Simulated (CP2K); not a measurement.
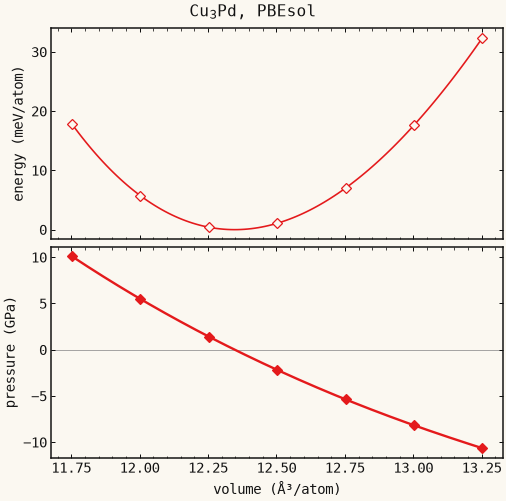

Method: DFT in Gaussian orbitals with a plane-wave density, no spin polarisation; energies at scaled volumes of the given cell, shape and fractions fixed, counted from the fit's minimum, third-order Birch-Murnaghan fit (CP2K 2026.2). Level: PBEsol.

```tsv
setting	value
k mesh	7×7×7
occupations	Fermi–Dirac
smearing width	0.05 eV
potentials	GTH PBE with UZH TZVP basis
density cutoff	6803 eV
program settings	ngrids 4, basis sets Pd TZVP-MOLOPT-PBE-GTH-q18, basis sets Cu TZVP-MOLOPT-PBE-GTH-q11, cutoff ry 500 Ry, rel cutoff ry 60 Ry
```

Cell as given: a = 3.697 Å, b = 3.697 Å, c = 3.659 Å, α = 90.00°, β = 90.00°, γ = 90.00°; 4 atoms.

Energy and pressure against volume for Cu₃Pd, space group P4/mmm (No. 123).

A third-order Birch–Murnaghan fit gives V0 = 12.35 Å³/atom, B0 = 180 GPa and B′ = 5.1. The energy is 17.84 meV/atom at volume 11.75 Å³/atom and 32.36 meV/atom at 13.25 Å³/atom; the lowest computed point is at volume 12.25 Å³/atom (0.42 meV/atom). The pressure falls from 10.10 GPa at volume 11.75 Å³/atom to −10.65 GPa at 13.25 Å³/atom, and changes sign near 12.35 Å³/atom.

Keep in mind: shape and atomic fractions are frozen while scaling, which makes layered, chain and framework solids too stiff.

Cost: the PBEsol equation of state behind this (4 atoms in its input) needed 15 min (wall time) on 3 threads of Arm Neoverse V2. The host was shared, so the time is rough.
